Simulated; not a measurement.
# Spin–orbit coupling in the absorption of PbI₂

PbI₂, trigonal, space group P3̄m1 (No. 164); a = 4.555 Å and c = 6.977 Å. Both runs use PBE on 9 × 9 × 4 k-points, for independent particles; one adds spin–orbit coupling. The plot shows ε₂ for a field along the optic axis.

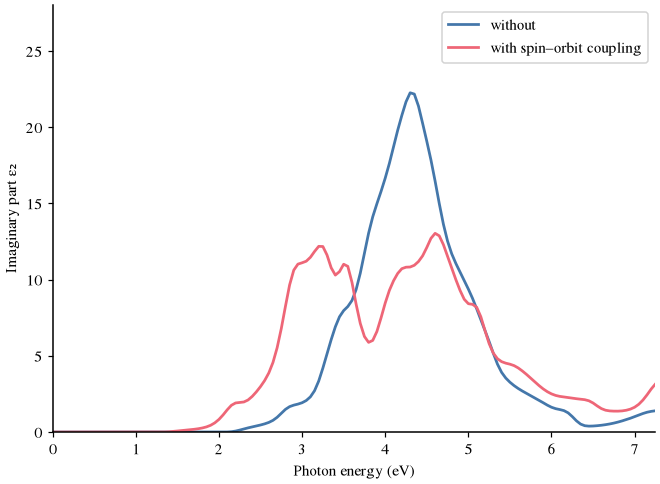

| run | smallest vertical gap (eV) | ε∞, field along the optic axis | one peak of ε₂ (eV) |
| --- | --- | --- | --- |
| without | 2.22 | 6.94 | 4.3 |
| with spin–orbit coupling | 1.43 | 7.55 | 3.2 |

The coupling changes the smallest vertical gap by −0.79 eV. In the range drawn the two curves lie at most 51 % of the tallest peak apart. Small bumps can be left over from the k-mesh. Excitons are missing, so measured absorption is stronger near its onset. Local fields are left out. PBE as a rule gives too small a gap.

Unless a measurement is named, the values are calculated.

Run times and hardware (SCF and optical response, PbI2, 3 atoms, k-mesh 6×6×4, cutoff 420 eV, dense mesh 9×9×4), all on 4 threads of Intel Xeon Platinum 8488C (Sapphire Rapids), shared host:

| level | wall time |
| --- | --- |
| PBE | 54 s |
| PBE, spin-orbit | 13 min |
